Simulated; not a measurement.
**Bands, cutoff and cost in G0W0 for MgSiP2 (I-42d)**

Aim: see how the G0W0 gap of MgSiP2 (I-42d) on LDA moves with empty bands and screening cutoff, and what each rung costs.

Main program and level: unnamed code; G0W0 on LDA, plane waves, PAW; PAW set soft_1.

### Step 1. Starting point

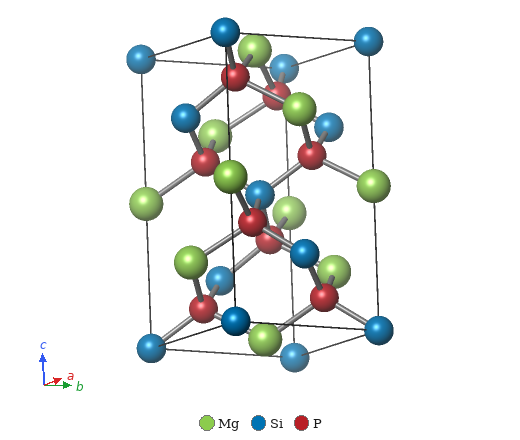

Start, viewed from a free direction; magnesium green, silicon blue, phosphorus red. This picture shows the conventional cell, with its axes. Bonds to atoms that aren't drawn are left out. Some periodic images of atoms are drawn too.

Geometry: measured cell, ions relaxed with LDA. The runs that relaxed it are not among those shown.

### Step 2. 161 empty bands, screening to 57 eV

G0W0 replaces the xc potential by the self-energy, built once from these orbitals. Only a window of levels is corrected, while the sums run over the empty bands that the input names. This step takes PAW set soft_1 files.

The input, input.yaml:

```yaml
crystal:
  lattice:
    - [-2.8605, 2.8605, 5.0475]
    - [2.8605, -2.8605, 5.0475]
    - [2.8605, 2.8605, -5.0475]
  atoms:
    - { symbol: Mg, position: [0.5, 0.5, 0.0] }
    - { symbol: Mg, position: [0.25, 0.75, 0.5] }
    - { symbol: Si, position: [0.0, 0.0, 0.0] }
    - { symbol: Si, position: [0.75, 0.25, 0.5] }
    - { symbol: P, position: [0.375, 0.3328759086, 0.4578759086] }
    - { symbol: P, position: [0.6671240914, 0.125, 1.0421240914] }
    - { symbol: P, position: [0.875, 0.9171240914, 0.5421240914] }
    - { symbol: P, position: [0.0828759086, 0.625, -0.0421240914] }
kpoints:
  mp_grid: { grid: [4, 4, 4] }
hamiltonian:
  xc: lda
  pseudopotentials: { kind: paw, paw: { folder: soft_1 }, xc_functional: pbe }
scf:
  occupations: { method: fixed }
gw:
  n_empty_bands: 161
  ecut_chi: 57
  qp_bands: [v2, c2]
  qp_kpoints: band_edges
  screening: { model: contour_deformation }
```

On the command line:

```
$ dft run input.yaml --threads 24 --pin off --max-ram 110592MiB --backend cuda --events-out ev --progress --plain --runs-dir out --devices 1 --max-vram 157GiB
```

Numbers of over 12 decimals in the logs are rounded to 6 here.

The log of the run:

```text
GPUs: using 1 of 1 available (devices: 1).
Engine: dft, aarch64-unknown-linux-gnu
Pseudopotentials: kind: paw
Pseudopotential: Mg, paw, valence charge 10, recommended cutoff 420 eV (normal), soft_1/Mg.paw
Pseudopotential: Si, paw, valence charge 4, recommended cutoff 420 eV (normal), soft_1/Si.paw
Pseudopotential: P, paw, valence charge 5, recommended cutoff 420 eV (normal), soft_1/P.paw
Functional definition: SPW92
  exchange = slater_x
  correlation = pw_c
[...]
Crystal: 8 atoms, lattice volume = 165.204 Å³
Basis set: ecut = 420 eV, 3249 PW (Γ)
Bands: 32, of which v1, the nominal top of the filled ones, is band 24 counted from 1 (23 counted from 0)
Symmetry: 8 space group operations
Space group: I-42d (ITA 122), of the structure as read, at distance tolerance 5.5e-5 Å
k-points: 13 of 64 (time reversal used)
Non-local potential: Mg, projectors of the file, l = 0: 3, l = 1: 2, l = 2: 1
Non-local potential: Si, projectors of the file, l = 0: 2, l = 1: 2, l = 2: 1
Non-local potential: P, projectors of the file, l = 0: 2, l = 1: 2, l = 2: 1
PAW form: soft (Blöchl's): semilocal exchange-correlation on the pseudo side does not see the compensation charge
PAW frozen core: Mg, regenerated for the run's functional, and the local potential with it (the file was generated under x = pbe(κ = 0.804, μ = 0.219515), c = pbe(β = 0.066725))
PAW frozen core: Si, regenerated for the run's functional, and the local potential with it (the file was generated under x = pbe(κ = 0.804, μ = 0.219515), c = pbe(β = 0.066725))
PAW frozen core: P, regenerated for the run's functional, and the local potential with it (the file was generated under x = pbe(κ = 0.804, μ = 0.219515), c = pbe(β = 0.066725))
PAW one-centre angular grid: Mg, 110 points (default); XC on 64 Gauss nodes
PAW one-centre angular grid: Si, 110 points (default); XC on 64 Gauss nodes
PAW one-centre angular grid: P, 110 points (default); XC on 64 Gauss nodes
Initial density: superposition of atomic densities (chi_scale 0.1, normalization cell, long waves kept (reshape's long-wave potential 0.02 eV rms))
Initial wavefunctions: pseudopotential atomic-orbital guess
[...]
Functional: x = slater, c = lda
SCF iter   1: F=—  HF=-7928.883053 eV  |F-HF|=—  |Δ(HF+E_count)|=         —  Δρ=4.28e-2  dr2=3.57e0  ethr=3.10e-3  ⟨swp⟩=5.7  Hψ=1807  notcnv=0  defer=68
preconditioner: auto → Resta (q_TF=auto, 2.220 Å⁻¹)  ε∞=4.5  [insulator: Δε(μ)=1.670 eV  Ē_g=8.679 eV  n_scr=34 (ndim 8)  ℏωp=16.3 eV  f_vac=0.000  ε∞_Penn≈4.5]
SCF iter   2: F=—  HF=-7928.008358 eV  |F-HF|=—  |Δ(HF+E_count)|=   8.75e-1  Δρ=2.26e-2  dr2=8.70e-1  ethr=3.10e-3  ⟨swp⟩=2.4  Hψ=748  notcnv=0  defer=48
SCF iter   3: F=—  HF=-7927.769574 eV  |F-HF|=—  |Δ(HF+E_count)|=   2.39e-1  Δρ=3.46e-3  dr2=2.86e-2  ethr=1.81e-3  ⟨swp⟩=2.5  Hψ=595  notcnv=0  defer=72
SCF iter   4: F=—  HF=-7927.766773 eV  |F-HF|=—  |Δ(HF+E_count)|=   2.80e-3  Δρ=9.56e-4  dr2=1.38e-3  ethr=5.95e-5  ⟨swp⟩=3.1  Hψ=638  notcnv=0  defer=78
SCF iter   5: F=—  HF=-7927.767117 eV  |F-HF|=—  |Δ(HF+E_count)|=   3.43e-4  Δρ=1.63e-4  dr2=7.09e-5  ethr=2.87e-6  ⟨swp⟩=2.0  Hψ=577  notcnv=0  defer=78
SCF iter   6: F=—  HF=-7927.767105 eV  |F-HF|=—  |Δ(HF+E_count)|=   1.15e-5  Δρ=3.05e-5  dr2=1.27e-6  ethr=1.48e-7  ⟨swp⟩=2.1  Hψ=634  notcnv=0  defer=78
SCF iter   7: F=—  HF=-7927.767105 eV  |F-HF|=—  |Δ(HF+E_count)|=   1.17e-7  Δρ=9.00e-6  dr2=1.41e-7  ethr=2.08e-10  ⟨swp⟩=15.4  Hψ=2607  notcnv=0
SCF iter   8: F=-7927.767105 eV  HF=-7927.767105 eV  |F-HF|=4.37e-10  |Δ(HF+E_count)|=  7.84e-10  Δρ=1.81e-6  dr2=5.40e-9  ethr=2.08e-10  ⟨swp⟩=2.0  Hψ=780  notcnv=0
SCF 1 converged in 8 iterations: F = -7927.767105 eV  dr2 = 5.40e-9
  greatest PAW one-centre occupation: 1.000 electrons in one spin orbital (limit 2), on the Mg atom at site 1 (counted from 0), in its partial waves of l = 1
[...]
NSCF: frozen V_eff on 13 k-points, pencils in batches of 32, up to order 128
the band table was solved once the SCF had ended and its energy, with any forces and stress, was formed, with the checks that follow a solve (2003 applications of the Hamiltonian). They found nothing against the state; the energy, forces and stress were not computed again (output.eigenvalues in the input reference)
[...]
NSCF: frozen V_eff on 13 k-points
G₀W₀ screening: q 1/13
[... further progress lines ...]
[...]
NSCF: frozen V_eff on 1 k-points
[...]
NSCF: frozen V_eff on 1 k-points
SCF converged after 8 iterations
Free energy (F): -7927.767105 eV
Harris-Foulkes:  -7927.767105 eV  (|F-HF|=4.37e-10)
Internal energy: -7927.767105 eV  (E = F + TS)
E sigma→0 (E₀):  -7927.767105 eV
Fermi energy:    5.225601 eV
--- Per-component energies (eV) ---
  E_band       = -698.291147
  E_kinetic    = 501.122462
  E_local      = -4096.749750  (includes V_loc(G=0)·N_el)
  E_nonlocal   = 572.637130
  E_hartree    = 1430.844077
  E_xc         = -455.062673
  E_vxc        = -411.728712  (∫ρ·V_xc dr)
  E_paw        = -3646.544087  (= ΣΔE_a)
  E_vpaw       = -125.258492  (= ΣTr[D̂ρ^β])
  E_aug_tail   = -0.000197  (compensation charges beyond the density's cutoff)
  E_ewald      = -2234.953094
  E_core_change = 0.939027  (= ΣΔE_core)
  E_smearing   = -0.000000  (= −TS)
  E_closure    = -0.000000  (closes the sum)
  Σ components = -7927.767105   (vs F -7927.767105, Δ=0.00e0)
--- Band table (eV; the first three rows and the last of 13) ---
  k-point 0: bands = [... 20 lower, 3.4560, 4.9023, 4.9023, 5.2256, 6.3788, 7.4325, 7.9918, 8.9971, ... 4 higher]
  k-point 1: bands = [... 20 lower, 3.6923, 4.2088, 4.3445, 4.7224, 7.1770, 8.2657, 8.9197, 9.0631, ... 4 higher]
  k-point 2: bands = [... 20 lower, 4.3115, 4.3115, 4.8290, 4.8290, 7.4395, 7.4395, 8.4639, 8.4639, ... 4 higher]
  k-point 12: bands = [... 20 lower, 3.3165, 3.3165, 4.6180, 4.6180, 7.0495, 7.0495, 7.0931, 7.0931, ... 4 higher]
--- G₀W₀: contour deformation, 7 samples at zero and on the imaginary axis and 1 off it, 64 q-points, 161 empty bands' worth ---
  eigenvalues of the whole cell's RPA ε∞ on this k-mesh (on a slab, of 1 + 4πα/V) = 8.5813, 8.5813, 8.8300; static W/v taken at q = 0 is 0.115468
  bands read: the sum over 185 bands ends inside a degenerate multiplet in 4 slots, whose members it reads at an even weight; the widest, k=2: bands 185 to 186 (counted from 1) at 1/2 each
  gw.qp_kpoints: band_edges: 9 of 13 stored k-points solved, in 1 pass; an edge of the gap read off the rows below is read off those points alone
    valence top: of the k-points left out ik 5 came nearest to being solved in a further pass, in band 24 (counted from 1, as in the quasiparticle table): it holds the edge there only if its correction is more favourable than any solved in that band by at least 0.565 eV; those differ by 0.138 eV
    conduction bottom: of the k-points left out ik 8 came nearest to being solved in a further pass, in band 25 (counted from 1, as in the quasiparticle table): it holds the edge there only if its correction is more favourable than any solved in that band by at least 0.884 eV; those differ by 0.244 eV
    ik  band        ε_KS         Σx   Σc(E_QP)       V_xc       Z   E_QP_lin       E_QP  E_QP is
     0    23      4.9023   -15.6362     1.7105   -13.8529  0.7551     4.8294     4.8295  root
     0    24      5.2256   -15.4421     1.6091   -13.7792  0.7558     5.1719     5.1719  root
     0    25      6.3788    -5.5055    -3.4283    -9.3671  0.7844     6.8141     6.8121  root
     0    26      7.4325    -6.1322    -3.6842   -10.4164  0.7801     8.0372     8.0325  root
     1    23      4.3445   -14.8811     1.7960   -12.9593  0.7476     4.2185     4.2187  root
     1    24      4.7224   -15.4003     1.7919   -13.4949  0.7511     4.6087     4.6089  root
     1    25      7.1770    -5.8632    -3.6263   -10.0036  0.7795     7.6944     7.6910  root
     1    26      8.2657    -8.3551    -3.9590   -13.0940  0.7599     9.0559     9.0455  root
     2    23      4.8290   -15.2835     1.8145   -13.3362  0.7490     4.6961     4.6964  root
     2    24      4.8290   -15.2835     1.8145   -13.3362  0.7490     4.6961     4.6964  root
     2    25      7.4395    -7.6348    -3.6476   -11.9547  0.7733     8.1177     8.1118  root
     2    26      7.4395    -7.6348    -3.6476   -11.9547  0.7733     8.1177     8.1118  root
     3    23      4.6292   -15.1411     1.7460   -13.2804  0.7513     4.5144     4.5146  root
     3    24      4.9408   -15.3025     1.6836   -13.5351  0.7533     4.8569     4.8570  root
     3    25      7.3493    -5.8890    -3.6417   -10.0273  0.7772     7.8492     7.8459  root
     3    26      8.0144    -7.1968    -3.7478   -11.5905  0.7690     8.6665     8.6602  root
     4    23      4.6212   -15.3273     1.8505   -13.3429  0.7482     4.4870     4.4873  root
     4    24      4.7740   -15.0795     1.7929   -13.1483  0.7490     4.6355     4.6358  root
     4    25      7.7610    -7.6247    -3.7390   -12.0413  0.7683     8.4452     8.4386  root
     4    26      7.9583    -7.5364    -3.7890   -12.0066  0.7680     8.6466     8.6395  root
     6    23      4.6540   -15.2340     1.8397   -13.2532  0.7485     4.5127     4.5130  root
     6    24      4.9389   -15.3476     1.7301   -13.5193  0.7520     4.8407     4.8408  root
     6    25      7.4303    -6.6914    -3.6555   -10.9389  0.7747     8.0268     8.0222  root
     6    26      7.5613    -7.0333    -3.7192   -11.3938  0.7744     8.2082     8.2026  root
[...]
10    23      4.5721   -15.2711     1.8353   -13.3047  0.7485     4.4408     4.4410  root
    10    24      4.9145   -15.0355     1.7468   -13.1549  0.7501     4.7805     4.7807  root
    10    25      7.4494    -7.0234    -3.6996   -11.3522  0.7726     8.0839     8.0786  root
    10    26      8.3042    -6.8928    -3.9672   -11.5335  0.7679     8.9850     8.9776  root
    12    23      4.6180   -15.1318     1.9601   -12.9803  0.7447     4.4260     4.4266  root
    12    24      4.6180   -15.1318     1.9601   -12.9803  0.7447     4.4260     4.4266  root
    12    25      7.0495    -6.0666    -3.5147   -10.0697  0.7815     7.5409     7.5381  root
    12    26      7.0495    -6.0666    -3.5147   -10.0697  0.7815     7.5409     7.5381  root
```

Run time: 3.6 s. Hardware: 1 × NVIDIA GB200 with 24 threads of Arm Neoverse V2, shared host; peak memory 1.4 GiB; 12 s of CPU time.

Numbers from this step:

```yaml
bands_summed: 185
rpa_eps_infinity_on_this_mesh_eigenvalues: 8.581, 8.581, 8.830
plane_waves_in_the_screening_matrix: 155
q_points_in_the_mesh: 64
g0w0_gap_on_the_mesh: 1.640 eV
k_of_the_valence_top: 0, 0, 0
k_of_the_conduction_bottom: 0, 0, 0
starting_gap_on_the_mesh: 1.153 eV
z_at_the_valence_top: 0.7558
z_at_the_conduction_bottom: 0.7844
least_direct_g0w0_gap_on_the_computed_points: 1.640 eV
```

The gap on the mesh goes from 1.15 eV to 1.64 eV, a correction of +0.49 eV. Between the two edge states, bare exchange in place of the xc potential would open the gap by 5.52 eV, and correlation takes back 5.04 eV.

### Step 3. 456 empty bands, screening to 114 eV

Bands and screening cutoff are moved together, since each hides the error of the other.

input.yaml: that of step 2 with these lines changed.

```diff
@@ -22,4 +22,4 @@
 gw:
-  n_empty_bands: 161
-  ecut_chi: 57
+  n_empty_bands: 456
+  ecut_chi: 114
   qp_bands: [v2, c2]
```

The log of the run:

```text
GPUs: using 1 of 1 available (devices: 1).
[...]
Crystal: 8 atoms, lattice volume = 165.204 Å³
Basis set: ecut = 420 eV, 3249 PW (Γ)
Bands: 32, of which v1, the nominal top of the filled ones, is band 24 counted from 1 (23 counted from 0)
Symmetry: 8 space group operations
[...]
k-points: 13 of 64 (time reversal used)
[...]
SCF iter   1: F=—  HF=-7928.883053 eV  |F-HF|=—  |Δ(HF+E_count)|=         —  Δρ=4.28e-2  dr2=3.57e0  ethr=3.10e-3  ⟨swp⟩=5.7  Hψ=1807  notcnv=0  defer=68
[...]
SCF iter   8: F=-7927.767105 eV  HF=-7927.767105 eV  |F-HF|=4.37e-10  |Δ(HF+E_count)|=  7.84e-10  Δρ=1.81e-6  dr2=5.40e-9  ethr=2.08e-10  ⟨swp⟩=2.0  Hψ=780  notcnv=0
SCF 1 converged in 8 iterations: F = -7927.767105 eV  dr2 = 5.40e-9
[...]
NSCF: frozen V_eff on 13 k-points, pencils in batches of 32, up to order 128
[...]
NSCF: frozen V_eff on 13 k-points
G₀W₀ screening: q 1/13
[... further progress lines ...]
[...]
SCF converged after 8 iterations
Free energy (F): -7927.767105 eV
[...]
Internal energy: -7927.767105 eV  (E = F + TS)
E sigma→0 (E₀):  -7927.767105 eV
Fermi energy:    5.225601 eV
[...]
--- Band table (eV; the first three rows and the last of 13) ---
  k-point 0: bands = [... 20 lower, 3.4560, 4.9023, 4.9023, 5.2256, 6.3788, 7.4325, 7.9918, 8.9971, ... 4 higher]
  k-point 1: bands = [... 20 lower, 3.6923, 4.2088, 4.3445, 4.7224, 7.1770, 8.2657, 8.9197, 9.0631, ... 4 higher]
  k-point 2: bands = [... 20 lower, 4.3115, 4.3115, 4.8290, 4.8290, 7.4395, 7.4395, 8.4639, 8.4639, ... 4 higher]
  k-point 12: bands = [... 20 lower, 3.3165, 3.3165, 4.6180, 4.6180, 7.0495, 7.0495, 7.0931, 7.0931, ... 4 higher]
[...]
0    23      4.9023   -15.6362     1.3495   -13.8529  0.7504     4.4659     4.4684  root
     0    24      5.2256   -15.4421     1.2453   -13.7792  0.7508     4.8059     4.8081  root
     0    25      6.3788    -5.5055    -3.5909    -9.3671  0.7829     6.6502     6.6494  root
     0    26      7.4325    -6.1322    -3.8872   -10.4164  0.7783     7.8315     7.8295  root
     1    23      4.3445   -14.8811     1.4885   -12.9593  0.7436     3.9081     3.9112  root
     1    24      4.7224   -15.4003     1.4542   -13.4949  0.7467     4.2682     4.2712  root
     1    25      7.1770    -5.8632    -3.8158   -10.0036  0.7776     7.5029     7.5016  root
     1    26      8.2657    -8.3551    -4.2522   -13.0940  0.7559     8.7562     8.7524  root
[...]
12    23      4.6180   -15.1318     1.6576   -12.9803  0.7407     4.1201     4.1242  root
    12    24      4.6180   -15.1318     1.6576   -12.9803  0.7407     4.1201     4.1242  root
    12    25      7.0495    -6.0666    -3.7119   -10.0697  0.7795     7.3418     7.3408  root
    12    26      7.0495    -6.0666    -3.7119   -10.0697  0.7795     7.3418     7.3408  root
```

The job ended after 7.6 s (1 × NVIDIA GB200 with 24 threads; peak memory 2.2 GiB; 26 s of CPU time).

Numbers from this step:

* bands summed: 480
* RPA ε∞ on this mesh (eigenvalues): 8.489, 8.489, 8.703
* plane waves in the screening matrix: 437
* q-points in the mesh: 64
* G0W0 gap on the mesh: 1.841 eV
* k of the valence top: 0, 0, 0
* k of the conduction bottom: 0, 0, 0
* starting gap on the mesh: 1.153 eV
* Z at the valence top: 0.7508
* Z at the conduction bottom: 0.7829
* least direct G0W0 gap on the computed points: 1.841 eV

Against the run with 4×4×4 mesh, 161 empty bands, screening to 57 eV, PAW set soft_1 files, the gap moves by +0.20 eV.

### Step 4. 982 empty bands, screening to 190 eV

input.yaml: that of step 3 with these lines changed.

```diff
@@ -22,4 +22,4 @@
 gw:
-  n_empty_bands: 456
-  ecut_chi: 114
+  n_empty_bands: 982
+  ecut_chi: 190.0
   qp_bands: [v2, c2]
```

The log of the run:

```text
GPUs: using 1 of 1 available (devices: 1).
[...]
Crystal: 8 atoms, lattice volume = 165.204 Å³
Basis set: ecut = 420 eV, 3249 PW (Γ)
Bands: 32, of which v1, the nominal top of the filled ones, is band 24 counted from 1 (23 counted from 0)
Symmetry: 8 space group operations
[...]
k-points: 13 of 64 (time reversal used)
[...]
1    26      8.2657    -8.3551    -4.3632   -13.0940  0.7554     8.6436     8.6414  root
[...]
12    23      4.6180   -15.1318     1.5472   -12.9803  0.7400     4.0075     4.0138  root
    12    24      4.6180   -15.1318     1.5472   -12.9803  0.7400     4.0075     4.0138  root
    12    25      7.0495    -6.0666    -3.7807   -10.0697  0.7791     7.2726     7.2720  root
    12    26      7.0495    -6.0666    -3.7807   -10.0697  0.7791     7.2726     7.2720  root
[key lines of the parts left out:]
SCF converged after 8 iterations
Free energy (F): -7927.767105 eV
Fermi energy:    5.225601 eV
```

Wall time 27 s (1 × NVIDIA GB200 with 24 threads); peak memory 3.8 GiB.

This step gave:

```yaml
bands_summed: 1006
rpa_eps_infinity_on_this_mesh_eigenvalues: 8.489, 8.489, 8.702
plane_waves_in_the_screening_matrix: 1023
g0w0_gap_on_the_mesh: 1.930 eV
k_of_the_valence_top: 0, 0, 0
k_of_the_conduction_bottom: 0, 0, 0
starting_gap_on_the_mesh: 1.153 eV
least_direct_g0w0_gap_on_the_computed_points: 1.930 eV
```

Against the run with 4×4×4 mesh, 456 empty bands, screening to 114 eV, PAW set soft_1 files, the gap moves by +0.09 eV.

[end of part 1 of 2]

[Paths, hosts, dates, memory and timing lines, banners, echoed tables and standing remarks are left out of the program output.]

[Logs are printed without paths, hosts, clocks, repeated set-up lines and the standing remarks that a program may print on its own settings, such as how far it seeks lower states.]

[Runs of the session that timed out or met a known fault of the program may be left out.]

[Cells called generated may have been cut or substituted from an entry of the Crystallography Open Database or the Materials Project.]

[Hosts, paths, dates, database ids (printed as entryN), source tags and the programs' standing remarks are cut or masked in the printed files.]
